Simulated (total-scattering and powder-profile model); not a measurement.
# Preferred orientation in the powder pattern of TiCrCuS₄

TiCrCuS₄ (space group Imma, No. 74), with a = 6.968 Å, b = 7.119 Å and c = 9.934 Å (computed by DFT). The lines were simulated for Cu Kα₁ and Kα₂ radiation, once for crystallites that point in all directions alike and once for a sample with a preferred orientation. Lines that stand closer than their width are drawn as one, and each pattern is scaled to its own strongest.

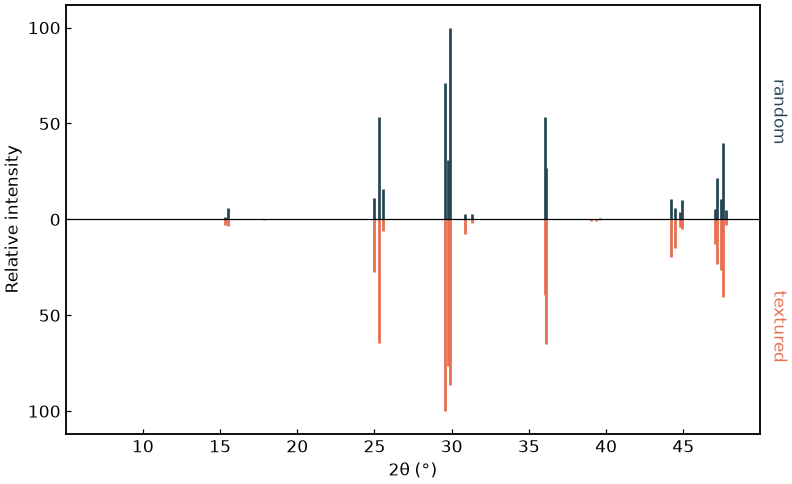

The clearest sign is the peak at 29.7°, (013): 31 % of the strongest in the random powder, 76 % in the textured one. The texture follows the March–Dollase function with parameter 1.5, over 1: crystallites lie mostly with (100) planes standing on the sample's surface, as needles do, and reflections of planes near to (100) lose. Whether TiCrCuS₄ takes this structure at room conditions isn't tested here.
